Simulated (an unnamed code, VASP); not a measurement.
# Cu2O (Cuprite): VASP beside the unnamed code, part 2 of 2

Wanted: the spread between two codes on one cell, functional and k mesh.  The cell comes out of the VASP series on this material, whose earlier steps may have relaxed, scaled or displaced it; both programs get it as it stands.

VASP 6.6.1 and the unnamed code.

So far. Step 3 (VASP: band structure, PBEsol): The run ends at a pressure of 0.02 GPa.

### Step 4. Differences

Known differences besides the PAW data sets themselves: the data sets hold 88 valence electrons in the unnamed code (default PAW (the set named soft_2) files) and 56 in VASP; the cutoff is 420 eV in the unnamed code and 520 eV in VASP; the unnamed code makes its cores anew for this functional, VASP keeps those of its PBE data sets. Total energies have different zeros and are not compared.

Compared:

```
                     quantity  unnamed  VASP  difference
               pressure (GPa)   -0.89   0.02       -0.92
gap over the path points (eV)   0.543  0.549      -0.006
```

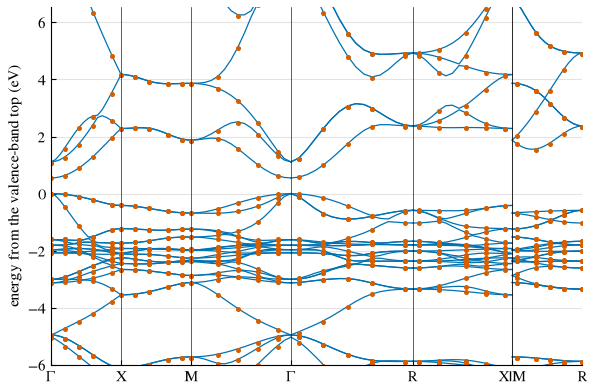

Bands from VASP (lines) and levels from the unnamed code (dots). Dots without a line are higher empty bands that the VASP plot leaves out.

Levels at points of the path, from each program's valence-band top (eV; 4 filled, then empty):

```csv
k (reciprocal lattice),unnamed code,VASP
0.000 0.000 0.000,-1.59 0.00 0.00 0.00 0.54 1.08 1.08,-1.61 0.00 0.00 0.00 0.55 1.11 1.11
0.000 0.100 0.000,-1.61 -0.47 -0.03 -0.03 0.63 1.25 1.58,-1.62 -0.46 -0.03 -0.03 0.64 1.28 1.61
0.000 0.200 0.000,-1.62 -1.14 -0.10 -0.10 0.89 1.71 2.29,-1.64 -1.13 -0.10 -0.10 0.90 1.75 2.31
0.000 0.300 0.000,-1.51 -1.51 -0.22 -0.22 1.28 2.38 2.70,-1.51 -1.51 -0.22 -0.22 1.30 2.41 2.72
0.000 0.433 0.000,-1.27 -1.27 -0.38 -0.38 1.94 2.54 3.51,-1.27 -1.27 -0.38 -0.38 1.96 2.56 3.53
0.000 0.500 0.000,-1.23 -1.23 -0.41 -0.41 2.27 2.27 4.15,-1.23 -1.23 -0.41 -0.41 2.28 2.28 4.18
0.100 0.500 0.000,-1.24 -1.24 -0.45 -0.45 2.29 2.29 4.07,-1.24 -1.24 -0.44 -0.44 2.30 2.30 4.10
0.200 0.500 0.000,-1.27 -1.27 -0.52 -0.52 2.27 2.27 3.92,-1.27 -1.27 -0.52 -0.52 2.29 2.29 3.94
0.333 0.500 0.000,-1.28 -1.28 -0.62 -0.62 2.07 2.07 3.83,-1.28 -1.28 -0.62 -0.62 2.09 2.09 3.85
0.433 0.500 0.000,-1.25 -1.25 -0.67 -0.67 1.90 1.90 3.84,-1.25 -1.25 -0.67 -0.67 1.92 1.92 3.86
```

Among the levels compared (up to four filled and three empty ones at each point), filled levels agree within 17 meV and empty ones within 36 meV. The unnamed code's pressure holds a Pulay correction of 0.41 GPa; VASP's holds none.

### Step 5. VASP: single point, PBEsol

With cell and atoms fixed, the geometry can't cause a difference; cores, projectors, grids and the points listed under the comparison can.

The input, INCAR:

```
SYSTEM = Cu2O
PREC = Accurate
ENCUT = 520
EDIFF = 1E-06
NELM = 100
ISMEAR = -5
SIGMA = 0.05
LREAL = .FALSE.
ALGO = Normal
GGA = PS
NBANDS = 44
LASPH = .TRUE.
LORBIT = 11
LWAVE = .FALSE.
LCHARG = .FALSE.
KPAR = 4
NEDOS = 2001
```

The input, POSCAR:

```
Cu2O
1.0
    4.2328119204      0.0000000000      0.0000000000
    0.0000000000      4.2328119204      0.0000000000
    0.0000000000      0.0000000000      4.2328119204
Cu O
4 2
Direct
    0.2500000000      0.2500000000      0.2500000000
    0.2500000000      0.7500000000      0.7500000000
    0.7500000000      0.7500000000      0.2500000000
    0.7500000000      0.2500000000      0.7500000000
    0.0000000000      0.0000000000      0.0000000000
    0.5000000000      0.5000000000      0.5000000000
```

The input, KPOINTS:

```
Automatic mesh
0
Gamma
8 8 8
0 0 0
```

The projector-augmented-wave data sets are Cu and O (PBE family, release 64).

The run is started by

```bash
mpirun -np 4 vasp_std
```

Numbers of over 12 decimals in the logs are rounded to 6 here.

The log of the run:

```text
[banner, memory and clock lines left out]
running    4 mpi-ranks, on    1 nodes
[...]
[... a notice as in an earlier step ...]

 LDA part: xc-table for (Slater+PW92), standard interpolation
 POSCAR, INCAR and KPOINTS ok, starting setup
[...]
entering main loop
       N       E                     dE             d eps       ncg     rms          rms(c)
DAV:   1     0.560708568689E+03    0.56071E+03   -0.23646E+04  3088   0.202E+03
DAV:   2     0.647539009752E+02   -0.49595E+03   -0.45624E+03  3080   0.416E+02
DAV:   3    -0.305417008882E+02   -0.95296E+02   -0.88920E+02  3296   0.192E+02
DAV:   4    -0.362348272688E+02   -0.56931E+01   -0.56084E+01  4212   0.564E+01
[...]
DAV:  12    -0.299672036701E+02    0.55807E-04   -0.22908E-04  4268   0.159E-01    0.139E-02
DAV:  13    -0.299672046215E+02   -0.95144E-06   -0.43994E-05  4332   0.815E-02    0.584E-03
DAV:  14    -0.299672043508E+02    0.27073E-06   -0.39161E-06  2892   0.295E-02
   1 F= -.29967204E+02 E0= -.29967204E+02  d E =0.000000E+00
```

Parts of OUTCAR (step 5):

```text
  Total       -0.0137593     -0.0137593     -0.0137593      0.0000000      0.0000000      0.0000000
  in kB       -0.2906825     -0.2906825     -0.2906825      0.0000000      0.0000000      0.0000000
  external PRESSURE =      -0.2906825 kB  Pullay stress =       0.0000000 kB

 POSITION                                       TOTAL-FORCE (eV/Angst)
 -----------------------------------------------------------------------------------
      1.05820      1.05820      1.05820         0.000000      0.000000      0.000000
      1.05820      3.17461      3.17461        -0.000000     -0.000000      0.000000
      3.17461      3.17461      1.05820        -0.000000      0.000000     -0.000000
      3.17461      1.05820      3.17461         0.000000      0.000000     -0.000000
      0.00000      0.00000      0.00000         0.000000     -0.000000     -0.000000
      2.11641      2.11641      2.11641         0.000000     -0.000000     -0.000000
 -----------------------------------------------------------------------------------
    total drift:                               -0.000000      0.000000      0.000000

  FREE ENERGIE OF THE ION-ELECTRON SYSTEM (eV)
  ---------------------------------------------------
  free  energy   TOTEN  =       -29.9672043508 eV

  energy  without entropy=      -29.9672043508  energy(sigma->0) =      -29.96720435

[... 1 part as in an earlier step ...]

[... 2 further parts left out ...]
[key lines of the parts left out:]
E-fermi :   4.8274
```

The run ends at a pressure of -0.03 GPa.

### Step 6. The unnamed code: single point, PBEsol

The same cell, functional, mesh and smearing now go to the unnamed code, which takes its cutoff from its data sets.

The cell comes out of the VASP series on this material, whose earlier steps may have relaxed, scaled or displaced it; both programs get it as it stands.

The input, input.yaml:

```yaml
crystal:
  lattice:
    - [4.2328119204, 0.0, 0.0]
    - [0.0, 4.2328119204, 0.0]
    - [0.0, 0.0, 4.2328119204]
  atoms:
    - { symbol: Cu, position: [0.25, 0.25, 0.25] }
    - { symbol: Cu, position: [0.25, 0.75, 0.75] }
    - { symbol: Cu, position: [0.75, 0.75, 0.25] }
    - { symbol: Cu, position: [0.75, 0.25, 0.75] }
    - { symbol: O, position: [0.0, 0.0, 0.0] }
    - { symbol: O, position: [0.5, 0.5, 0.5] }
hamiltonian:
  xc: pbesol
  pseudopotentials: { kind: paw }
kpoints:
  mp_grid: { grid: [8, 8, 8] }
scf:
  occupations: { method: tetrahedron }
output:
  forces: true
  stress: true
```

The run is started by

```bash
dft run input.yaml --threads 4 --pin off --max-ram 9216MiB --backend cpu --events-out ev --progress --plain --runs-dir out
```

The log of the run:

```text
Warning: output.forces, output.stress, relax.cell or npt_langevin: where a Kohn–Sham band that disperses or a degenerate level is filled in part under the method tetrahedron, the forces or the stress that this run publishes need not agree with its energy (scf.occupations.method in the input reference, under Limitations); prefer a smearing scheme for the forces or the stress
[...]
k-point 0: bands = [... 40 lower, 9.5712, 11.1652, 11.1652, 11.1652, 11.7080, 12.2451, 12.2451, 19.1468, ... 5 higher]
  k-point 1: bands = [... 40 lower, 9.5551, 10.5259, 11.1247, 11.1247, 11.8451, 12.5102, 12.9327, 18.8017, ... 5 higher]
  k-point 2: bands = [... 40 lower, 9.5725, 9.7280, 11.0089, 11.0089, 12.2367, 13.1956, 13.7178, 18.1126, ... 5 higher]
  k-point 34: bands = [... 40 lower, 10.1390, 10.5822, 10.5822, 10.5822, 13.5033, 13.5033, 13.5033, 16.0729, ... 5 higher]
[key lines of the parts left out:]
SCF converged after 8 iterations
Free energy (F): -27473.943948 eV
Fermi energy:    11.165162 eV
P = ⅓ Tr σ = -0.9555 GPa (-9.555 kbar)
```

It took 2.3 s on 4 threads of Arm Neoverse V1, shared host; peak memory 0.44 GiB.

The run ends at a pressure of -0.96 GPa.

### Step 7. Side by side

Compared:

```
              quantity  unnamed  VASP  difference
        pressure (GPa)   -0.96  -0.03       -0.93
gap on the k mesh (eV)   0.543  0.549      -0.006
```

The unnamed code's pressure holds a Pulay correction of 0.41 GPa; VASP's holds none.

### Step 8. Summary of results

| Item | Value |
| --- | --- |
| difference in gap over the path points (band structure, PBEsol) | -0.0061 eV |
| difference in pressure (band structure, PBEsol) | -0.92 GPa |
| difference in gap on the k mesh (single point, PBEsol) | -0.0061 eV |
| difference in pressure (single point, PBEsol) | -0.93 GPa |

**Reading.** The difference in pressure is -0.93 GPa (single point, PBEsol), within the 1 GPa picked in this series as the mark of a large difference. How closely two codes agree says nothing of how well the functional describes the real material.

[Lines on the potential files, build, host, timing and source positions are cut from VASP's logs without a mark.]

[Logs are printed without paths, hosts, clocks, repeated set-up lines and the standing remarks that a program may print on its own settings, such as how far it seeks lower states.]

[Hosts, paths, dates, database ids (printed as entryN), source tags and the programs' standing remarks are cut or masked in the printed files.]
